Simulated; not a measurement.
# SnGeTe2: further runs on a relaxed guess

The task, for SnGeTe2: compute bands, density of states and charges, tighten the relaxation, compute its phonons and locate the band edges and the effective masses.

Method: DFT PBE, scalar-relativistic, plane waves, PAW.

1 further run of the same task is left out (set aside as unsound or not needed). Runs told in other sessions of the task aren't counted.

### Step 1. The structure to begin with

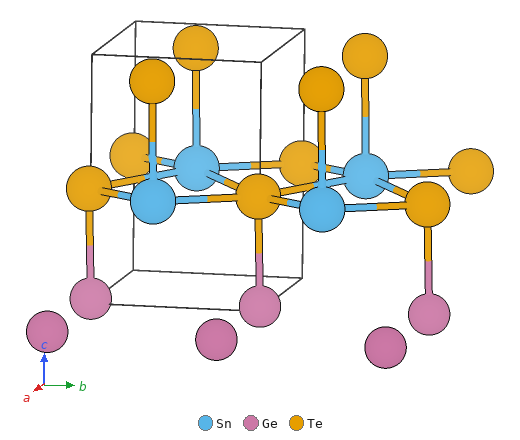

The starting structure, seen slightly off an axis (tin blue, germanium pink, tellurium amber). 2×2×1 cells are drawn. Atoms on the faces are drawn again on the opposite ones.

Coordinates:

```xyz
4
Lattice="4.5479 0.0000 -0.0158 0.0000 4.3708 0.0000 -0.2378 0.0000 6.3120" Properties=species:S:1:pos:R:3 pbc="T T T"
Sn    2.2106    2.1854    3.1089
Ge    4.4176    0.0000    0.0839
Te    0.0698    0.0000    2.9418
Te    2.3142    2.1854    6.1914
```

It is the end of an earlier relaxation with the same method, from a generated guess; it is a trial structure. At a tolerance of 0.02 Å it has space group Pm (No. 6); it has 31.36 Å³/atom, an uncorrected energy of -0.17 eV/atom over the elements.

### Step 2. Electronic structure at the relaxed geometry

The input, input.yaml:

```yaml
crystal:
  lattice:
    - [4.5478799456, 0.0, -0.0158399575]
    - [0.0, 4.370821578, 0.0]
    - [-0.2377923274, 0.0, 6.3120408801]
  atoms:
    - { symbol: Sn, position: [0.5118894522, 0.5, 0.4938179226] }
    - { symbol: Ge, position: [0.9721845581, 0.0, 0.0157332203] }
    - { symbol: Te, position: [0.0397162403, 0.0, 0.4661631508] }
    - { symbol: Te, position: [0.5602098693, 0.5, 0.9822856664] }
basis:
  ecutwfc: 420
kpoints:
  mp_grid: { grid: [8, 8, 6] }
  band_path:
    path:
      - [0.0, 0.0, 0.0]
      - [0.0, 0.5, 0.0]
      - [0.0, 0.5, 0.5]
      - [0.0, 0.0, 0.5]
      - [0.0, 0.0, 0.0]
      - [-0.5, 0.0, 0.5]
      - [-0.5, 0.5, 0.5]
      - [0.0, 0.5, 0.0]
      - [-0.5, 0.5, 0.0]
      - [-0.5, 0.0, 0.0]
      - [0.0, 0.0, 0.0]
    npoints: 14
hamiltonian:
  xc: pbe
scf:
  occupations: { method: gaussian, width: 0.01 }
  n_extra_bands: 10
output:
  forces: true
  stress: true
  eigenvalues: true
  populations: true
  dos: { projected: true, de: 0.02, nscf_kmesh: { grid: [10, 10, 8] } }
  bader: true
  write_density: true
  write_potential: true
  elf: true
  volumetric_format: npy
```

On the command line:

```console
dft run input.yaml --threads 1 --pin off --max-ram 2560MiB --backend cpu --events-out ev --progress --plain --runs-dir out
```

What it wrote:

```text
Warning: RAYON_NUM_THREADS=1 ignored (pool sized by the plan → 1); use --threads N
scf.n_extra_bands = 10 over 30 filled bands (N_el = 60.0): the run solves 40 bands
Engine: dft, x86_64-unknown-linux-gnu
Pseudopotentials: kind: paw
Pseudopotential: Sn, paw, valence charge 14, recommended cutoff 420 eV (normal), Sn.paw
Pseudopotential: Ge, paw, valence charge 14, recommended cutoff 420 eV (normal), Ge.paw
Pseudopotential: Te, paw, valence charge 16, recommended cutoff 420 eV (normal), Te.paw
Functional definition: PBE
  parameter kappa = 0.804
  parameter beta = 0.06672455060314922
  exchange = pbe_x(kappa = kappa, mu = beta*pi^2/3)
  correlation = pbe_c(beta = beta)
Crystal: 4 atoms, lattice volume = 125.454 Å³
Basis set: ecut = 420 eV, 2483 PW (Γ), exchange–correlation on 64×60×90 points (8 copies of the dense FFT grid, shifted against one another)
Bands: 40, of which v1, the nominal top of the filled ones, is band 30 counted from 1 (29 counted from 0)
Symmetry: 2 space group operations
Space group: Pm (ITA 6), of the structure as read, at distance tolerance 5.0e-5 Å
k-points: 130 of 384 (time reversal used)
Non-local potential: Sn, projectors of the file, l = 0: 2, l = 1: 2, l = 2: 2, l = 3: 2
Non-local potential: Ge, projectors of the file, l = 0: 2, l = 1: 2, l = 2: 3, l = 3: 1
Non-local potential: Te, projectors of the file, l = 0: 2, l = 1: 2, l = 2: 2, l = 3: 2
PAW form: soft (Blöchl's): semilocal exchange-correlation on the pseudo side does not see the compensation charge
PAW one-centre angular grid: Sn, 590 points (default); XC on 64 Gauss nodes
PAW one-centre angular grid: Ge, 590 points (default); XC on 64 Gauss nodes
PAW one-centre angular grid: Te, 590 points (default); XC on 64 Gauss nodes
Initial density: superposition of atomic densities (neutral atoms: chi_scale 0, normalization atom), corrected by the library's trained network
Initial wavefunctions: pseudopotential atomic-orbital guess
Functional: x = pbe(κ = 0.804, μ = 0.2195149727645171), c = pbe(β = 0.06672455060314922)
SCF iter   1: F=—  HF=-24279.799173 eV  |F-HF|=—  |Δ(HF+E_count)|=         —  Δρ=1.33e-3  dr2=3.63e-3  ethr=1.77e-3  ⟨swp⟩=7.7  Hψ=23878  notcnv=0  defer=24
preconditioner: auto → Resta (q_TF=auto, 2.413 Å⁻¹)  ε∞=3.5  [insulator: Δε(μ)=0.148 eV  Ē_g=9.462 eV  σ=0.010 eV  W_gap=1.00  n_scr=30 (ndim 8)  ℏωp=14.8 eV  f_vac=0.016  D(μ)=0.00/eV (n_scr^D=0)  ε∞_Penn≈3.5]
SCF iter   2: F=—  HF=-24279.796437 eV  |F-HF|=—  |Δ(HF+E_count)|=   2.74e-3  Δρ=6.82e-4  dr2=6.06e-4  ethr=6.05e-6  ⟨swp⟩=3.1  Hψ=11794  notcnv=0  defer=415
SCF iter   3: F=—  HF=-24279.796535 eV  |F-HF|=—  |Δ(HF+E_count)|=   9.77e-5  Δρ=2.27e-4  dr2=5.59e-5  ethr=1.01e-6  ⟨swp⟩=2.1  Hψ=7815  notcnv=0  defer=415
SCF iter   4: F=—  HF=-24279.796547 eV  |F-HF|=—  |Δ(HF+E_count)|=   1.24e-5  Δρ=9.39e-5  dr2=1.01e-5  ethr=9.31e-8  ⟨swp⟩=2.0  Hψ=7374  notcnv=0  defer=415
SCF iter   5: F=—  HF=-24279.796555 eV  |F-HF|=—  |Δ(HF+E_count)|=   7.99e-6  Δρ=2.26e-5  dr2=7.06e-7  ethr=1.68e-8  ⟨swp⟩=2.0  Hψ=7385  notcnv=0  defer=415
SCF iter   6: F=—  HF=-24279.796555 eV  |F-HF|=—  |Δ(HF+E_count)|=   3.87e-8  Δρ=8.91e-6  dr2=1.07e-7  ethr=1.67e-10  ⟨swp⟩=15.9  Hψ=41645  notcnv=0
SCF iter   7: F=-24279.796555 eV  HF=-24279.796555 eV  |F-HF|=1.40e-8  |Δ(HF+E_count)|=   8.68e-8  Δρ=2.83e-6  dr2=1.30e-8  ethr=1.67e-10  ⟨swp⟩=9.3  Hψ=30809  notcnv=0
SCF 1 converged in 7 iterations: F = -24279.796555 eV  dr2 = 1.30e-8
NSCF: frozen V_eff on 141 k-points
NSCF: frozen V_eff on 252 k-points
SCF converged after 7 iterations
Free energy (F): -24279.796555 eV
Harris-Foulkes:  -24279.796555 eV  (|F-HF|=1.40e-8)
Internal energy: -24279.796555 eV  (E = F + TS)
E sigma→0 (E₀):  -24279.796555 eV
Fermi energy:    8.541036 eV
--- Per-component energies (eV) ---
  E_band       = -801.954280
  E_kinetic    = 653.882895
  E_local      = -5987.782744  (includes V_loc(G=0)·N_el)
  E_nonlocal   = -239.727911
  E_hartree    = 3276.401294
  E_xc         = -706.122700
  E_vxc        = -367.472154  (∫ρ·V_xc dr)
  E_paw        = -15472.632551  (= ΣΔE_a)
  E_vpaw       = -1413.657967  (= ΣTr[D̂ρ^β])
  E_aug_tail   = -0.000023  (compensation charges beyond the density's cutoff)
  E_ewald      = -5803.814815
  E_smearing   = -0.000000  (= −TS)
  E_closure    = 0.000000  (closes the sum)
  Σ components = -24279.796555   (vs F -24279.796555, Δ=0.00e0)
--- Forces (eV/Å), atoms counted from 1 ---
  atom   1  Sn     0.00172290     0.00000000     0.00814860
  atom   2  Ge     0.00775066     0.00000000     0.00237220
  atom   3  Te    -0.00271469    -0.00000000    -0.00261692
  atom   4  Te    -0.00675958    -0.00000000    -0.00790778
  max |Σ_I F_I| component: 3.91e-6 eV/Å
--- Stress (GPa, compression-positive) ---
        0.008708      -0.000000      -0.003474
       -0.000000       0.026701      -0.000000
       -0.003474      -0.000000       0.013093
  P = ⅓ Tr σ = 0.0162 GPa (0.162 kbar)
--- Band table (eV; the first three rows and the last of 130) ---
  k-point 0: bands = ["-28.4336", "-28.4318", "-28.4310", "-28.4282", "-28.4248", "-28.4177", "-28.4174", "-28.4153", "-28.4046", "-28.4014", "-16.5198", "-16.5189", "-16.5111", "-16.5077", "-16.5043", "-13.2193", "-13.2081", "-13.2063", "-13.2015", "-13.1974", "-4.1227", "-2.5681", "1.2476", "3.5045", "3.6518", "5.0717", "5.1474", "6.6344", "6.6606", "6.6833", "10.3430", "11.2419", "11.5018", "11.6906", "13.3330", "13.4483", "14.0412", "14.0585", "14.4414", "14.7793"]
  k-point 1: bands = ["-28.4336", "-28.4318", "-28.4310", "-28.4282", "-28.4248", "-28.4177", "-28.4173", "-28.4153", "-28.4045", "-28.4014", "-16.5199", "-16.5189", "-16.5111", "-16.5077", "-16.5043", "-13.2192", "-13.2081", "-13.2063", "-13.2016", "-13.1975", "-4.0494", "-2.7062", "1.2658", "3.2084", "4.0104", "5.1766", "5.2233", "6.4705", "6.5504", "7.1414", "10.3761", "10.6406", "11.5873", "11.6156", "13.1666", "13.2146", "13.9285", "14.0034", "14.2487", "14.3714"]
  k-point 2: bands = ["-28.4336", "-28.4318", "-28.4310", "-28.4282", "-28.4248", "-28.4177", "-28.4173", "-28.4153", "-28.4045", "-28.4014", "-16.5199", "-16.5189", "-16.5111", "-16.5077", "-16.5044", "-13.2190", "-13.2081", "-13.2062", "-13.2017", "-13.1975", "-3.8432", "-3.0354", "1.3739", "2.6719", "4.8244", "5.4360", "5.5289", "6.1659", "6.2297", "7.7570", "9.6190", "10.5609", "11.6550", "11.8164", "12.3055", "12.8026", "12.9144", "13.6483", "14.8606", "15.1680"]
  k-point 129: bands = ["-28.4334", "-28.4313", "-28.4312", "-28.4270", "-28.4251", "-28.4180", "-28.4163", "-28.4158", "-28.4040", "-28.4013", "-16.5209", "-16.5182", "-16.5100", "-16.5087", "-16.5038", "-13.2230", "-13.2101", "-13.2042", "-13.1990", "-13.1942", "-2.5196", "-2.4554", "0.3253", "1.3546", "3.8586", "3.8686", "4.2983", "4.3098", "7.3602", "7.9046", "9.6043", "9.6515", "13.0262", "13.0468", "13.2276", "13.3796", "14.2511", "14.3903", "15.0824", "15.1241"]
--- Löwdin populations: 4 sites ---
  site symbol       q [e]
     0     Sn     13.8675
     1     Ge     14.0547
     2     Te     15.9984
     3     Te     15.9643
  spilling = 0.001919 (of n_electrons = 60.000000)
--- Bader charges: 4 sites ---
  site symbol  charge [e]  shift [e]
     0     Sn      0.6415     0.0000
     1     Ge      0.4011     0.0001
     2     Te     -0.5532     0.0000
     3     Te     -0.4894     0.0000
  estimated error of the sums over rays = 3.0e-4 e
```

Wall time 6.5 min (1 thread of Intel Xeon at 2.50GHz (Skylake/Cascade Lake), shared host); peak memory 1 GiB.

Site by site:

```
atom  Löwdin electrons  Bader charge (e)  Bader volume (Å³)
 Sn1             13.87             +0.64               26.2
 Ge2             14.05             +0.40               23.9
 Te3             16.00             -0.55               37.3
 Te4             15.96             -0.49               37.9
```

bands.tsv at the labelled points (eV, zero at the valence-band top; the bands nearest the gap):

```
point  band 27  band 28  band 29  band 30  band 31  band 32  band 33  band 34
    Γ    -3.32    -1.83    -1.80    -1.78     1.88     2.78     3.04     3.23
    Z    -2.02    -1.88    -1.38    -0.71     0.86     1.09     1.41     1.56
    D    -1.82    -1.67    -0.68     0.00     0.16     0.61     0.62     0.68
    B    -2.81    -2.50    -1.86    -1.44     1.79     2.18     2.49     3.19
    Γ    -3.32    -1.83    -1.80    -1.78     1.88     2.78     3.04     3.23
    A    -1.54    -1.45    -0.71    -0.12     0.41     0.61     0.86     0.91
    E    -4.17    -4.15    -1.10    -0.56     1.14     1.19     4.56     4.58
    Z    -2.02    -1.88    -1.38    -0.71     0.86     1.09     1.41     1.56
   C2    -3.43    -3.38    -3.27    -3.13     2.11     2.33     4.61     4.89
   Y2    -2.14    -1.56    -0.98    -0.56     1.15     1.28     1.40     1.67
    Γ    -3.32    -1.83    -1.80    -1.78     1.88     2.78     3.04     3.23
```

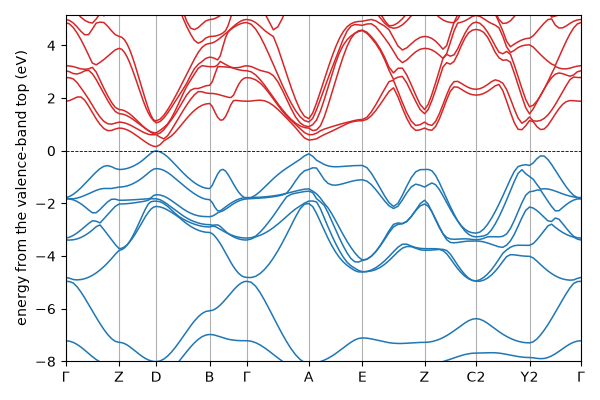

Bands along the path; filled bands blue, empty bands red. Deeper bands lie below the window drawn.

States per cell in windows of 1 eV, from dos.tsv and pdos.tsv (zero at the valence-band top):

| from | to | total | Sn 5s | Sn 5p | Ge 4s | Ge 4p | Te 5p |
| --- | --- | --- | --- | --- | --- | --- | --- |
| -8 | -7 | 2.15 | 0.73 | 0.02 | 0.71 | 0.02 | 0.49 |
| -7 | -6 | 0.83 | 0.45 | 0.02 | 0.06 | 0.00 | 0.18 |
| -6 | -5 | 0.15 | 0.07 | 0.00 | 0.02 | 0.00 | 0.02 |
| -5 | -4 | 1.39 | 0.03 | 0.31 | 0.01 | 0.26 | 0.76 |
| -4 | -3 | 2.92 | 0.04 | 0.50 | 0.03 | 0.54 | 1.75 |
| -3 | -2 | 3.56 | 0.06 | 0.44 | 0.06 | 0.58 | 2.33 |
| -2 | -1 | 2.75 | 0.12 | 0.26 | 0.16 | 0.40 | 1.74 |
| -1 | 0 | 1.39 | 0.19 | 0.15 | 0.07 | 0.09 | 0.84 |
| 0 | 1 | 0.90 | 0.01 | 0.33 | 0.01 | 0.34 | 0.10 |
| 1 | 2 | 3.19 | 0.03 | 1.02 | 0.04 | 1.14 | 0.64 |
| 2 | 3 | 3.12 | 0.03 | 0.80 | 0.02 | 0.94 | 0.85 |
| 3 | 4 | 2.83 | 0.02 | 0.71 | 0.01 | 0.72 | 0.83 |
| 4 | 5 | 2.56 | 0.01 | 0.54 | 0.01 | 0.36 | 0.59 |
| 5 | 6 | 2.78 | 0.00 | 0.36 | 0.00 | 0.16 | 0.37 |

Below -8 eV lie 45 or so more states.

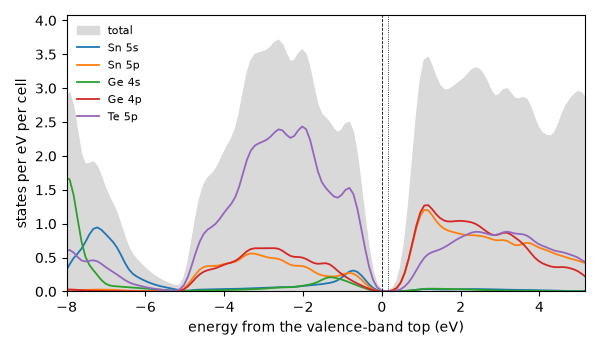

Total and projected density of states, smoothed over about 0.40 eV. The dotted line marks the lowest empty level found on the path.

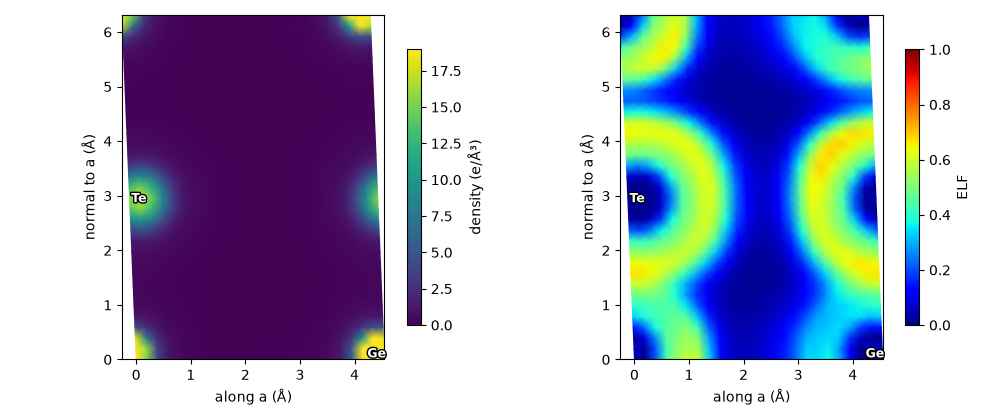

Density (left) and ELF (right) in a lattice plane of the grid's cell (edges 4.55 and 6.32 Å, at 0.000 of the third edge), which holds Ge and Te. Only atoms in the plane are labelled; the density scale stops at 18.96 e/Å³. Both are smooth fields of the valence electrons: close to the nuclei they are not physical.

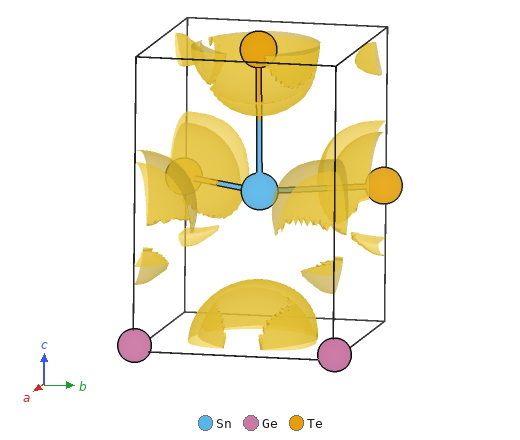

Surface of ELF = 0.62, drawn in one cell.

Maxima of ELF outside the ion cores: 0.71 beside Te, off the lines to its neighbours, 1.4 Å from Te; 0.68 on the Te–Ge line, 1.3 Å from Te; 0.68 on the Te–Sn line, 1.3 Å from Te.

(Part 1 of 3 ends here.)
